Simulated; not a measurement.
# Structure of Pb₂Bi₂Se₅

Pb₂Bi₂Se₅ in the trigonal space group P3̄m1, with a = 4.154 Å and c = 16.216 Å. The picture shows the structure after relaxing cell and atoms with PBEsol with D3(BJ) dispersion.

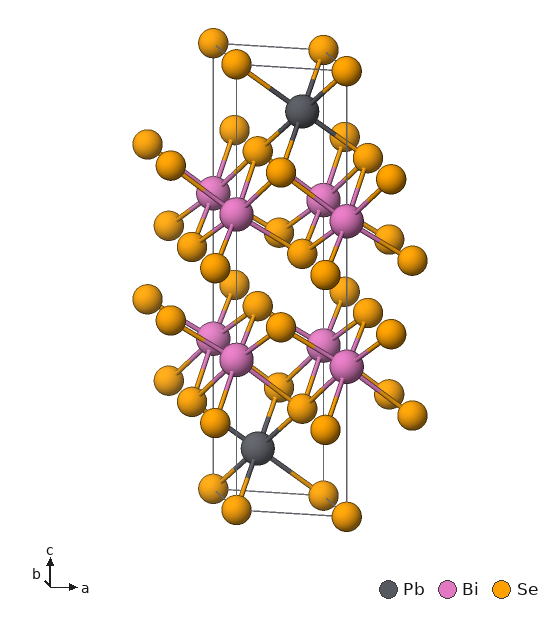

The frame is the conventional cell. Atoms beyond the cell are drawn where they complete the neighbours of those inside.

**How many Se atoms surround each Pb, and how are they arranged?** Six Se, at the corners of an octahedron, 2.99–3.00 Å away.

**How many Se atoms surround each Bi, and how are they arranged?** Six Se, at the corners of a distorted octahedron, three at 2.84 Å and three at 3.04 Å.

The structure is taken as given: this run doesn't tell whether it is the form that the compound takes at room conditions.

Cost of the run (cell relaxation, PBEsol+D3(BJ), Bi2Pb2Se5, 9 atoms, k-mesh 9×9×2, cutoff 420 eV): 82 s of wall time on 4 threads of Arm Neoverse V1, shared host.
